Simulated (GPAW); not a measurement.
# Sc₂C: near-edge structure at the Sc K edge

Sc₂C in the trigonal space group P3̄m1; a = 3.333 Å and c = 5.650 Å. The nearest neighbours of the Sc atom in question are three C at 2.28 Å. The Sc K edge was computed with LDA in GPAW, from dipole transitions into the empty bands. One of the 12 atoms of the repeated cell carries a core hole, and the excited electron sits in the lowest empty state. The lines are broadened by a Gaussian of 0.9 eV full width that widens to 3.5 eV at 25 eV.

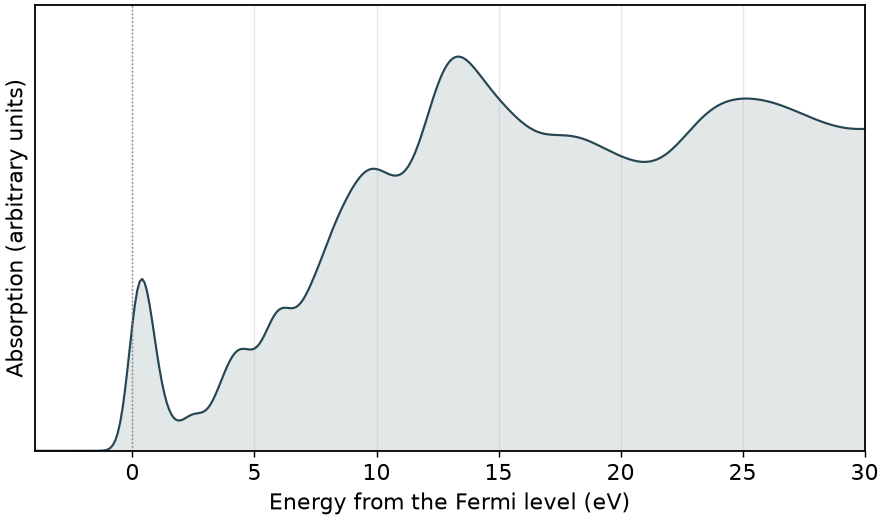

Since the electron starts in a 1s level, only empty states of p character at the Sc atom show. The strongest maximum lies 13.4 eV above the Fermi level; further maxima stand at 0.4 eV, 9.9 eV and 25.1 eV. The weak maximum at 0.4 eV lies ahead of the main rise: p character mixed into the empty Sc 3d bands. Quadrupole transitions into the 3d states, which add to the pre-edge, are left out. The holes repeat every 6.6 Å, close enough that they may still act on each other. Whether Sc₂C takes this structure at room conditions isn't tested here.

Wall times of the underlying runs (GPAW, LDA, Sc2C, cutoff 430 eV), all on 4 MPI ranks of Arm Neoverse V1, shared host:

| run | atoms | k-mesh | spectrum's k-mesh | empty bands | core hole | wall time |
| --- | --- | --- | --- | --- | --- | --- |
| SCF | 3 | 9×9×5 | – | – | – | 27 s |
| core-level spectrum | 12 | 5×5×5 | 5×5×5 | 172 | XCH | 19 min |
